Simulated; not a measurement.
# Preparing In2Si2O7 (C2/m) as a host crystal, part 2 of 3

Aim: the runs on the perfect crystal In2Si2O7 (C2/m) that a defect calculation needs first.

Plane-wave PAW DFT, PBEsol; relaxation of the host's cell and atoms; PAW set soft_1 (the session's first sound run).

So far: The starting structure; Host cell relaxation.

## Step 3: Dielectric tensors of the host

The response to a uniform electric field gives the electronic dielectric tensor.

This step: plane-wave PAW DFPT, PBEsol; dielectric tensors, Born charges and zone-centre modes of the host; PAW set soft_1.

The input, eps/input.yaml:

```yaml
crystal:
  lattice:
    - [3.3162280055, -4.3255836672, 0.0035411664]
    - [3.3162280055, 4.3255836672, 0.0035411664]
    - [-1.0396428963, 0.0, 4.6086642328]
  atoms:
    - { symbol: In, position: [0.3075761275, 0.6924238725, 0.0] }
    - { symbol: In, position: [0.6924238725, 0.3075761275, 0.0] }
    - { symbol: Si, position: [0.2217969945, 0.2217969945, 0.4097531211] }
    - { symbol: Si, position: [0.7782030055, 0.7782030055, 0.5902468789] }
    - { symbol: O, position: [0.9209594865, 0.607397141, 0.781400561] }
    - { symbol: O, position: [0.392602859, 0.0790405135, 0.218599439] }
    - { symbol: O, position: [0.0790405135, 0.392602859, 0.218599439] }
    - { symbol: O, position: [0.607397141, 0.9209594865, 0.781400561] }
    - { symbol: O, position: [0.0, 0.0, 0.5] }
    - { symbol: O, position: [0.6078865805, 0.6078865805, 0.2824207903] }
    - { symbol: O, position: [0.3921134195, 0.3921134195, 0.7175792097] }
basis:
  ecutwfc: 420
hamiltonian:
  xc: pbesol
  pseudopotentials: { kind: paw, paw: { folder: soft_1 }, xc_functional: pbe }
kpoints:
  mp_grid: { grid: [5, 5, 5] }
scf:
  occupations: { method: fixed }
  max_iter: 100
phonons:
  method: dfpt
  dielectric: true
  rigid_motions: translations
```

On the command line:

```
$ dft run input.yaml --threads 4 --pin off --max-ram 17899MiB --backend cpu --events-out ev --progress --plain --runs-dir out
```

Numbers of over 12 decimals in the logs are rounded to 6 here.

Log:

```text
[...]
Crystal: 11 atoms, lattice volume = 132.251 Å³
Basis set: ecut = 420 eV, 2579 PW (Γ), exchange–correlation on 80×80×64 points (8 copies of the dense FFT grid, shifted against one another)
Bands: 49, of which v1, the nominal top of the filled ones, is band 38 counted from 1 (37 counted from 0)
Symmetry: 4 space group operations
k-points: 63 of 125 (irreducible under 1 space group operation, time reversal used)
[...]
SCF iter   1: F=—  HF=-16230.273821 eV  |F-HF|=—  |Δ(HF+E_count)|=         —  Δρ=8.90e-2  dr2=9.70e0  ethr=3.10e-3  ⟨swp⟩=4.9  Hψ=11525  notcnv=0  defer=567
[...]
SCF iter  13: F=-16227.419889 eV  HF=-16227.419889 eV  |F-HF|=1.64e-11  |Δ(HF+E_count)|=  6.18e-11  Δρ=1.88e-7  dr2=4.29e-11  ethr=1.00e-12  ⟨swp⟩=16.2  Hψ=21552  notcnv=0
SCF 1 converged in 13 iterations: F = -16227.419889 eV  dr2 = 4.29e-11
[...]
NSCF: frozen V_eff on 10 k-points
DFPT response loops at Γ: preconditioner auto → Resta (q_TF=auto, 2.488 Å⁻¹)  ε∞=4.6 (no band partly filled); β = 1.00, the filter's whole step (`scf.mixing.beta` (0.50) is not read by the response loops at its default; [...]
── the response to a field inside a basis, on 6×6×6 k-points: an SCF that follows is theirs, and a resumed run solves both again ──
Bands: 39, of which v1, the nominal top of the filled ones, is band 38 counted from 1 (37 counted from 0)
k-points: 63 of 216
[...]
Eigensolver: Dense (63 Hₖ)
SCF iter   1: F=—  HF=-16227.180634 eV  |F-HF|=—  |Δ(HF+E_count)|=         —  Δρ=5.22e-4  dr2=9.66e-5  ethr=1.00e-1
[...]
SCF iter   5: F=-16227.180757 eV  HF=-16227.180757 eV  |F-HF|=4.37e-8  |Δ(HF+E_count)|=   1.20e-7  Δρ=6.43e-6  dr2=6.07e-8  ethr=6.06e-10
SCF 1 converged in 5 iterations: F = -16227.180757 eV  dr2 = 6.07e-8
[...]
SCF converged after 13 iterations
Free energy (F): -16227.419889 eV
[...]
Internal energy: -16227.419889 eV  (E = F + TS)
E sigma→0 (E₀):  -16227.419889 eV
Fermi energy:    6.269404 eV
[...]
--- Band table (eV; the first three rows and the last of 63) ---
[...]
[... further k-points left out ...]
--- Phonons (Γ-DFPT): 15 representative perturbations + reference, on 63 of 125 k-points (Σ response iterations 58) ---
  k mesh reduced under 1 symmetry operation, with k and −k counted as one. Each operation leaves every solved perturbation unchanged. A smaller set is not considered because the run solves the response to a homogeneous field
  ASR residual: 1.232e-4 → 0.000e0 eV/Å²; symmetrization residual: 8.598e-6 eV/Å²
  ASR residual per site (eV/Å²): 3.10e-5 3.10e-5 2.87e-5 2.87e-5 1.23e-4 1.23e-4 1.23e-4 1.23e-4 7.89e-5 8.34e-5 8.34e-5
  Γ frequencies (cm⁻¹): 0.00 0.00 0.00 106.55 132.75 133.12 170.15 173.73 183.14 201.03 202.37 256.65 298.64 333.26 351.02 352.40 379.48 429.15 435.76 444.63 458.55 466.11 498.45 506.07 548.74 655.34 814.18 851.25 884.13 905.23 916.39 930.49 1122.28
  ε∞ (high-frequency dielectric tensor):
        3.692351     0.000000     0.046697
        0.000000     3.497289     0.000000
        0.046697     0.000000     3.356501
  ε⁰ (static dielectric tensor: ions relaxed, cell fixed):
       11.039396     0.000000    -1.090739
        0.000000     8.853330     0.000000
       -1.090739     0.000000     8.639857
  ε⁰ − ε∞ (ionic part):
        7.347045     0.000000    -1.137436
        0.000000     5.356041     0.000000
       -1.137436     0.000000     5.283356
  softest optical mode at Γ: 106.55 cm⁻¹; the repairs (sum rule, projections) moved no ω² at Γ by more than (2.66 cm⁻¹)²
  Born effective charges Z* (e; rows j = field, columns β = displacement):
    site 0:
         3.61324    0.00000   -0.01239
         0.00000    3.43585    0.00000
         0.08011    0.00000    3.00979
    site 1:
         3.61324    0.00000   -0.01239
         0.00000    3.43585    0.00000
         0.08011    0.00000    3.00979
    site 2:
         3.54621    0.00000    0.01491
        -0.00000    3.31763    0.00000
        -0.15293    0.00000    3.65527
    site 3:
         3.54621    0.00000    0.01491
        -0.00000    3.31763    0.00000
        -0.15293    0.00000    3.65527
    site 4:
        -1.86161    0.07637    0.09759
         0.11730   -2.18686    0.67991
         0.14473    0.70553   -1.74390
    site 5:
        -1.86161   -0.07637    0.09759
        -0.11730   -2.18686   -0.67991
         0.14473   -0.70553   -1.74390
    site 6:
        -1.86161    0.07637    0.09759
         0.11730   -2.18686    0.67991
         0.14473    0.70553   -1.74390
    site 7:
        -1.86161   -0.07637    0.09759
        -0.11730   -2.18686   -0.67991
         0.14473   -0.70553   -1.74390
    site 8:
        -3.36195    0.00000    0.61002
         0.00000   -1.16995   -0.00000
         0.62326   -0.00000   -1.42583
    site 9:
        -1.75525   -0.00000   -0.50270
        -0.00000   -1.79479   -0.00000
        -0.52826   -0.00000   -2.46434
    site 10:
        -1.75525   -0.00000   -0.50270
[...]
Z* charge neutrality: 1.999e-2 e pre-enforcement
  solved inside a basis spanned on kpoints, on 6×6×6 k-points, its susceptibility summed on 8×8×10: ε∞ is read to err by 1.8e-2, Z* by 2.3e-2 e (field_mesh: kpoints solves on kpoints); Z* is corrected for what the basis lacks
  optical modes at Γ without the LO–TO term, one row a degenerate level:
      ω (cm⁻¹)  modes    IR ((D/Å)²/amu)
[...]
optical modes at Γ + LO–TO along q̂ = [1.0000, 0.0000, 0.0000]:
      ω (cm⁻¹)  modes    IR ((D/Å)²/amu)
[...]
optical modes at Γ + LO–TO along q̂ = [0.0000, 1.0000, 0.0000]:
      ω (cm⁻¹)  modes    IR ((D/Å)²/amu)
[...]
optical modes at Γ + LO–TO along q̂ = [0.0000, 0.0000, 1.0000]:
      ω (cm⁻¹)  modes    IR ((D/Å)²/amu)
[...]
466.11      1             5.2004
        498.51      1            25.2528
        506.07      1             0.0000
        548.74      1             4.7236
        655.34      1             0.0000
        819.74      1             7.7900
        851.25      1            44.2672
        905.23      1             0.0000
        916.39      1             0.0000
        930.49      1             0.0000
       1008.21      1            55.0500
       1134.83      1            30.0661
```

Run time: 5.3 min. Hardware: 4 threads of Arm Neoverse V1, shared host; peak memory 2 GiB; 21 min of CPU time.

Electronic dielectric tensor:

```
3.69 0.00 0.05
0.00 3.50 0.00
0.05 0.00 3.36
```

Static dielectric tensor:

```
11.04  0.00 -1.09
 0.00  8.85  0.00
-1.09  0.00  8.64
```

The principal values of the electronic dielectric tensor are 3.35, 3.50 and 3.70. The principal values of the static dielectric tensor are 8.22, 8.85 and 11.46.

## Step 4: Defect free supercell relaxed in its symmetry

This step: plane-wave PAW DFT, PBEsol; relaxation of the defect-free supercell in its symmetry; PAW set soft_1.

System of this step: In2Si2O7 (C2/m). The cell holds 44 atoms: 8 In, 8 Si and 28 O. Its edges and angles: a = 9.857 Å, b = 7.252 Å, c = 10.901 Å, α = 62.0°, β = 50.8°, γ = 77.5°.

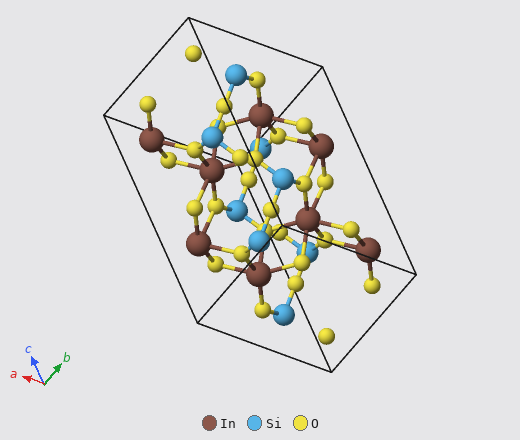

The cell of this step (indium brown, silicon blue, oxygen yellow). Bonds to atoms that aren't drawn are left out.

The input, pristine.symmetric/input.yaml:

```yaml
crystal:
  lattice:
    - [-1.0396428963, 8.6511673344, 4.6086642328]
    - [5.5928131146, 0.0, 4.6157465657]
    - [6.632456011, 8.6511673344, 0.0070823329]
  atoms:
    - { symbol: In, position: [0.3462119362, 0.6537880638, 0.3462119362] }
    - { symbol: In, position: [0.3462119362, 0.6537880638, 0.8462119362] }
    - { symbol: In, position: [0.8462119362, 0.1537880638, 0.3462119362] }
    - { symbol: In, position: [0.8462119362, 0.1537880638, 0.8462119362] }
    - { symbol: In, position: [0.1537880638, 0.8462119362, 0.1537880638] }
    - { symbol: In, position: [0.1537880638, 0.8462119362, 0.6537880638] }
    - { symbol: In, position: [0.6537880638, 0.3462119362, 0.1537880638] }
    - { symbol: In, position: [0.6537880638, 0.3462119362, 0.6537880638] }
    - { symbol: Si, position: [0.0939780633, 0.3157750578, 0.4060219367] }
    - { symbol: Si, position: [0.0939780633, 0.3157750578, 0.9060219367] }
    - { symbol: Si, position: [0.5939780633, 0.8157750578, 0.4060219367] }
    - { symbol: Si, position: [0.5939780633, 0.8157750578, 0.9060219367] }
    - { symbol: Si, position: [0.4060219367, 0.1842249422, 0.0939780633] }
    - { symbol: Si, position: [0.4060219367, 0.1842249422, 0.5939780633] }
    - { symbol: Si, position: [0.9060219367, 0.6842249422, 0.0939780633] }
    - { symbol: Si, position: [0.9060219367, 0.6842249422, 0.5939780633] }
    - { symbol: O, position: [0.4302205372, 0.3511800238, 0.41299829] }
    - { symbol: O, position: [0.4302205372, 0.3511800238, 0.91299829] }
    - { symbol: O, position: [0.9302205372, 0.8511800238, 0.41299829] }
    - { symbol: O, position: [0.9302205372, 0.8511800238, 0.91299829] }
    - { symbol: O, position: [0.41299829, 0.805601149, 0.4302205372] }
    - { symbol: O, position: [0.41299829, 0.805601149, 0.9302205372] }
    - { symbol: O, position: [0.91299829, 0.305601149, 0.4302205372] }
    - { symbol: O, position: [0.91299829, 0.305601149, 0.9302205372] }
    - { symbol: O, position: [0.0697794628, 0.1488199762, 0.08700171] }
    - { symbol: O, position: [0.0697794628, 0.1488199762, 0.58700171] }
    - { symbol: O, position: [0.5697794628, 0.6488199762, 0.08700171] }
    - { symbol: O, position: [0.5697794628, 0.6488199762, 0.58700171] }
    - { symbol: O, position: [0.08700171, 0.694398851, 0.0697794628] }
    - { symbol: O, position: [0.08700171, 0.694398851, 0.5697794628] }
    - { symbol: O, position: [0.58700171, 0.194398851, 0.0697794628] }
    - { symbol: O, position: [0.58700171, 0.194398851, 0.5697794628] }
    - { symbol: O, position: [0.25, 0.25, 0.25] }
    - { symbol: O, position: [0.25, 0.25, 0.75] }
    - { symbol: O, position: [0.75, 0.75, 0.25] }
    - { symbol: O, position: [0.75, 0.75, 0.75] }
    - { symbol: O, position: [0.3372671049, 0.9451536854, 0.1627328951] }
    - { symbol: O, position: [0.3372671049, 0.9451536854, 0.6627328951] }
    - { symbol: O, position: [0.8372671049, 0.4451536854, 0.1627328951] }
    - { symbol: O, position: [0.8372671049, 0.4451536854, 0.6627328951] }
    - { symbol: O, position: [0.1627328951, 0.5548463146, 0.3372671049] }
    - { symbol: O, position: [0.1627328951, 0.5548463146, 0.8372671049] }
    - { symbol: O, position: [0.6627328951, 0.0548463146, 0.3372671049] }
    - { symbol: O, position: [0.6627328951, 0.0548463146, 0.8372671049] }
basis:
  ecutwfc: 420
  xc_grid: 2
hamiltonian:
  xc: pbesol
  pseudopotentials: { kind: paw, paw: { folder: soft_1 }, xc_functional: pbe }
kpoints:
  mp_grid: { grid: [1, 1, 1] }
scf:
  occupations: { method: fermi_dirac, width: 0.01 }
  max_iter: 100
  lower_state_search: "off"
output:
  forces: true
relax:
  f_tol: 0.015
  max_steps: 60
  escape_saddle: false
checkpoint:
  write: "../pristine.symmetric.run"
  compress: false
  write_wavefunctions: false
  write_every: 100000
```

Log:

```text
[...]
Crystal: 44 atoms, lattice volume = 529.004 Å³
Basis set: ecut = 420 eV, 10349 PW (Γ), exchange–correlation on 144×100×150 points (8 copies of the dense FFT grid, shifted against one another)
Bands: 196, of which v1, the nominal top of the filled ones, is band 152 counted from 1 (151 counted from 0)
Symmetry: 16 space group operations
[...]
k-points: 1
[...]
SCF iter   1: F=—  HF=-64920.829728 eV  |F-HF|=—  |Δ(HF+E_count)|=         —  Δρ=8.92e-2  dr2=3.90e1  ethr=3.10e-3  ⟨swp⟩=5.0  Hψ=790  notcnv=0  defer=24
[...]
SCF iter   8: F=-64909.378137 eV  HF=-64909.378136 eV  |F-HF|=5.47e-7  |Δ(HF+E_count)|=   4.19e-6  Δρ=1.53e-5  dr2=8.08e-7  ethr=1.85e-9  ⟨swp⟩=5.0  Hψ=668  notcnv=0
SCF 1 converged in 8 iterations: F = -64909.378137 eV  dr2 = 8.08e-7
[...]
relax step   1: F+E_penalty+E_count = -64909.37813689 eV  Δ(F+E_penalty+E_count) = +0.000e0 eV  max|allowed force component| = 1.023e-1 eV/Å  Δτ_max = 0.0000 Å  (8 SCF iters, dr2 threshold 5.63e-6 eV, accepted)
[...]
relax step   2: F+E_penalty+E_count = -64909.38259606 eV  Δ(F+E_penalty+E_count) = -4.459e-3 eV  max|allowed force component| = 3.475e-2 eV/Å  Δτ_max = 0.0108 Å  (6 SCF iters, dr2 threshold 6.54e-7 eV, accepted)
SCF iter   1: F=—  HF=-64909.383359 eV  |F-HF|=—  |Δ(HF+E_count)|=         —  Δρ=2.89e-4  dr2=2.74e-4  ethr=4.29e-7  ⟨swp⟩=5.0  Hψ=461  notcnv=0  defer=36
[...]
SCF iter   5: F=-64909.383377 eV  HF=-64909.383377 eV  |F-HF|=1.11e-8  |Δ(HF+E_count)|=   2.12e-7  Δρ=2.99e-6  dr2=4.64e-8  ethr=3.29e-11  ⟨swp⟩=3.0  Hψ=784  notcnv=0
SCF 3 converged in 5 iterations: F = -64909.383377 eV  dr2 = 4.64e-8
relax step   3: F+E_penalty+E_count = -64909.38337692 eV  Δ(F+E_penalty+E_count) = -7.809e-4 eV  max|allowed force component| = 8.898e-3 eV/Å  Δτ_max = 0.0015 Å  (5 SCF iters, accepted)
SCF converged after 5 iterations
Free energy (F): -64909.383377 eV
[...]
Internal energy: -64909.383377 eV  (E = F + TS)
E sigma→0 (E₀):  -64909.383377 eV
Fermi energy:    7.709557 eV
[...]
--- Forces (eV/Å), atoms counted from 1 ---
  atom   1  In     0.00000000     0.00703358    -0.00000000
  atom   2  In     0.00000000     0.00703358    -0.00000000
  atom   3  In     0.00000000     0.00703358    -0.00000000
  atom   4  In     0.00000000     0.00703358    -0.00000000
  atom   5  In    -0.00000000    -0.00703358     0.00000000
  atom   6  In    -0.00000000    -0.00703358     0.00000000
  atom   7  In    -0.00000000    -0.00703358     0.00000000
  atom   8  In    -0.00000000    -0.00703358     0.00000000
  atom   9  Si     0.00889782    -0.00000000     0.00509474
  atom  10  Si     0.00889782    -0.00000000     0.00509474
  atom  11  Si     0.00889782    -0.00000000     0.00509474
  atom  12  Si     0.00889782    -0.00000000     0.00509474
  atom  13  Si    -0.00889782     0.00000000    -0.00509474
  atom  14  Si    -0.00889782     0.00000000    -0.00509474
  atom  15  Si    -0.00889782     0.00000000    -0.00509474
  atom  16  Si    -0.00889782     0.00000000    -0.00509474
  atom  17  O      0.00844956     0.00380406    -0.00183299
  atom  18  O      0.00844956     0.00380406    -0.00183299
  atom  19  O      0.00844956     0.00380406    -0.00183299
  atom  20  O      0.00844956     0.00380406    -0.00183299
  atom  21  O     -0.00844956     0.00380406     0.00183299
  atom  22  O     -0.00844956     0.00380406     0.00183299
  atom  23  O     -0.00844956     0.00380406     0.00183299
  atom  24  O     -0.00844956     0.00380406     0.00183299
  atom  25  O     -0.00844956    -0.00380406     0.00183299
  atom  26  O     -0.00844956    -0.00380406     0.00183299
  atom  27  O     -0.00844956    -0.00380406     0.00183299
  atom  28  O     -0.00844956    -0.00380406     0.00183299
  atom  29  O      0.00844956    -0.00380406    -0.00183299
  atom  30  O      0.00844956    -0.00380406    -0.00183299
  atom  31  O      0.00844956    -0.00380406    -0.00183299
  atom  32  O      0.00844956    -0.00380406    -0.00183299
  atom  33  O      0.00000000     0.00000000    -0.00000000
  atom  34  O      0.00000000    -0.00000000    -0.00000000
  atom  35  O      0.00000000     0.00000000    -0.00000000
  atom  36  O     -0.00000000     0.00000000    -0.00000000
  atom  37  O     -0.00006341     0.00000000     0.00082560
  atom  38  O     -0.00006341     0.00000000     0.00082560
  atom  39  O     -0.00006341     0.00000000     0.00082560
  atom  40  O     -0.00006341     0.00000000     0.00082560
  atom  41  O      0.00006341    -0.00000000    -0.00082560
  atom  42  O      0.00006341    -0.00000000    -0.00082560
  atom  43  O      0.00006341    -0.00000000    -0.00082560
  atom  44  O      0.00006341    -0.00000000    -0.00082560
  max |Σ_I F_I| component: 6.93e-18 eV/Å
--- Relaxed structure (3 steps of the walk, 3 accepted, 0 SCFs on fresh bases) ---
  F+E_penalty+E_count = -64909.38337692 eV   max|allowed force component| = 8.898e-3 eV/Å
  atoms:
    - { symbol: In, position: [0.346074, 0.653926, 0.346074] }
    - { symbol: In, position: [0.346074, 0.653926, 0.846074] }
    - { symbol: In, position: [0.846074, 0.153926, 0.346074] }
    - { symbol: In, position: [0.846074, 0.153926, 0.846074] }
    - { symbol: In, position: [0.153926, 0.846074, 0.153926] }
    - { symbol: In, position: [0.153926, 0.846074, 0.653926] }
    - { symbol: In, position: [0.653926, 0.346074, 0.153926] }
    - { symbol: In, position: [0.653926, 0.346074, 0.653926] }
    - { symbol: Si, position: [0.093775, 0.315333, 0.406225] }
    - { symbol: Si, position: [0.093775, 0.315333, 0.906225] }
    - { symbol: Si, position: [0.593775, 0.815333, 0.406225] }
    - { symbol: Si, position: [0.593775, 0.815333, 0.906225] }
    - { symbol: Si, position: [0.406225, 0.184667, 0.093775] }
    - { symbol: Si, position: [0.406225, 0.184667, 0.593775] }
    - { symbol: Si, position: [0.906225, 0.684667, 0.093775] }
    - { symbol: Si, position: [0.906225, 0.684667, 0.593775] }
    - { symbol: O, position: [0.430343, 0.351864, 0.413060] }
    - { symbol: O, position: [0.430343, 0.351864, 0.913060] }
    - { symbol: O, position: [0.930343, 0.851864, 0.413060] }
    - { symbol: O, position: [0.930343, 0.851864, 0.913060] }
    - { symbol: O, position: [0.413060, 0.804734, 0.430343] }
    - { symbol: O, position: [0.413060, 0.804734, 0.930343] }
    - { symbol: O, position: [0.913060, 0.304734, 0.430343] }
    - { symbol: O, position: [0.913060, 0.304734, 0.930343] }
    - { symbol: O, position: [0.069657, 0.148136, 0.086940] }
    - { symbol: O, position: [0.069657, 0.148136, 0.586940] }
    - { symbol: O, position: [0.569657, 0.648136, 0.086940] }
    - { symbol: O, position: [0.569657, 0.648136, 0.586940] }
    - { symbol: O, position: [0.086940, 0.695266, 0.069657] }
    - { symbol: O, position: [0.086940, 0.695266, 0.569657] }
    - { symbol: O, position: [0.586940, 0.195266, 0.069657] }
    - { symbol: O, position: [0.586940, 0.195266, 0.569657] }
    - { symbol: O, position: [0.250000, 0.25, 0.250000] }
    - { symbol: O, position: [0.250000, 0.25, 0.750000] }
    - { symbol: O, position: [0.750000, 0.750000, 0.25] }
    - { symbol: O, position: [0.750000, 0.750000, 0.75] }
    - { symbol: O, position: [0.338524, 0.945659, 0.161476] }
    - { symbol: O, position: [0.338524, 0.945659, 0.661476] }
    - { symbol: O, position: [0.838524, 0.445659, 0.161476] }
    - { symbol: O, position: [0.838524, 0.445659, 0.661476] }
    - { symbol: O, position: [0.161476, 0.554341, 0.338524] }
    - { symbol: O, position: [0.161476, 0.554341, 0.838524] }
    - { symbol: O, position: [0.661476, 0.054341, 0.338524] }
    - { symbol: O, position: [0.661476, 0.054341, 0.838524] }
```

It took 6.5 s on 4 threads; peak memory 0.69 GiB.

Step by step:

```
step  energy less that of the first step (eV)  largest force component (eV/Å)
   1                                   0.0000                          0.1023
   2                                  -0.0045                          0.0348
   3                                  -0.0052                          0.0089
```

Forces are held to the 16 operations that the run works with; a distortion that breaks them can't arise in this run.

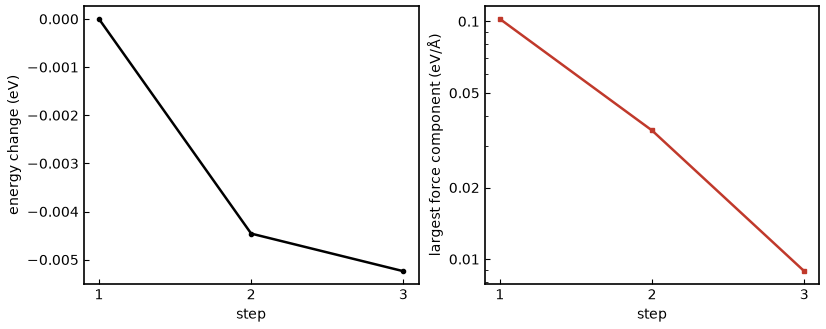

Energy and largest force along the relaxation.

The atoms that moved most (Å):

```
atom      dx     dy      dz  length
 O43   0.007  0.000  -0.008   0.011
 O42   0.007  0.000  -0.008   0.011
 O38  -0.007  0.000   0.008   0.011
 O40  -0.007  0.000   0.008   0.011
 O37  -0.007  0.000   0.008   0.011
 O41   0.007  0.000  -0.008   0.011
 O44   0.007  0.000  -0.008   0.011
 O39  -0.007  0.000   0.008   0.011
```

(Part 2 of 3 ends here.)

[Logs are printed without paths, hosts, clocks, repeated set-up lines and the standing remarks that a program may print on its own settings, such as how far it seeks lower states.]

[Hosts, paths, dates, database ids (printed as entryN), source tags and the programs' standing remarks are cut or masked in the printed files.]

[Runs of the host that timed out are not shown.]

[For some hosts the program warned that the k-mesh of the response run may be too coarse for force constants and the static dielectric constant; such warnings are not always shown.]
